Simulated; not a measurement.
## AlP (F-43m): free strain along [001] against strain, fitted and tested on a withheld row

The database entry behind the starting cell differs from later determinations by our own check (0.1 to 0.3 % short, probably kX units), so it need not match the best structure at ambient conditions.

System: AlP (F-43m), 1 Al and 1 P in the cell. From the study “AlP (F-43m) under uniaxial strain along [110]”.

Method: DFT PBE, scalar-relativistic, plane waves, PAW; PAW set soft_1. Settings shared by all rows: cutoff 420 eV. Only the zone centre was solved, so an instability at another wavevector cannot show here.

Stress is positive in compression; energies are extrapolated to zero smearing, and E0 is that at rest; the edges not held and the atoms are relaxed in each cell.

The table, with one value held back:

| strain (%) | free strain along [001] (%) |
| --- | --- |
| -4 | 1.825 |
| -3 | 1.386 |
| -2 | 0.936 |
| -1 | ? |
| 0 | 0.000 |
| 1 | -0.477 |
| 2 | -0.969 |
| 3 | -1.472 |
| 4 | -1.987 |

**Question.** Choose a law, fit it, and give the withheld free strain along [001] (strain = -1 %).

**Law.** A free edge answers a strain in proportion at first, so a cubic holds the ratio and its change. In symbols, y = c0 + c1 x + c2 x² + c3 x³, both in %, with free strain along [001] in %.

**Fit.** Least squares on 8 rows gives c0 = 0.0032631, c1 = -0.47602, c2 = -0.0052213 and c3 = -3.1317e-5.

| strain (%) | computed | fit | computed − fit |
| --- | --- | --- | --- |
| -4 | 1.825 | 1.8258 | -0.0008 |
| -3 | 1.386 | 1.3852 | 0.0008 |
| -2 | 0.936 | 0.9347 | 0.0013 |
| 0 | 0.000 | 0.0033 | -0.0033 |
| 1 | -0.477 | -0.4780 | 0.0010 |
| 2 | -0.969 | -0.9699 | 0.0009 |
| 3 | -1.472 | -1.4726 | 0.0006 |
| 4 | -1.987 | -1.9864 | -0.0006 |

At zero strain the ratio is −c1 = 0.476, the Poisson ratio for this pair of directions.

**Prediction.** At strain = -1 % the law predicts 0.4741 %. The computed value is 0.473 %, 0.0011 below the prediction (0.2 % of it). The row lies between fitted rows, so this is an interpolation. The miss is smaller than the rms residual of the fit, 0.0014.

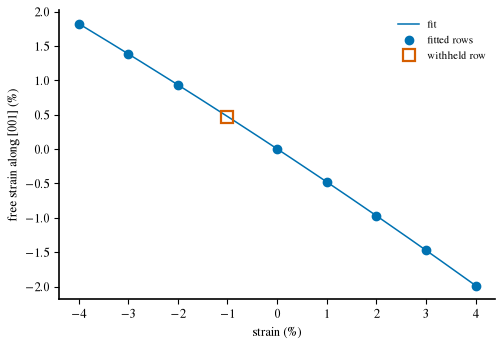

The rows, the fitted law and the withheld row.

Measured cost of this study's runs, whether or not they are used above (PBE, AlP, 2 atoms, cutoff 420 eV), all on 4 threads of Arm Neoverse V2, shared host:

| run | k-mesh | runs | wall time |
| --- | --- | --- | --- |
| cell relaxation | 8×8×8 | 1 | 1.5 s |
| cell relaxation | 12×12×12 | 9 | 1.5 to 12 s each |
| DFPT phonons | 12×12×12 | 9 | 12 to 14 s each |

[Hosts, paths, dates, database ids (printed as entryN), source tags and the programs' standing remarks are cut or masked in the printed files.]
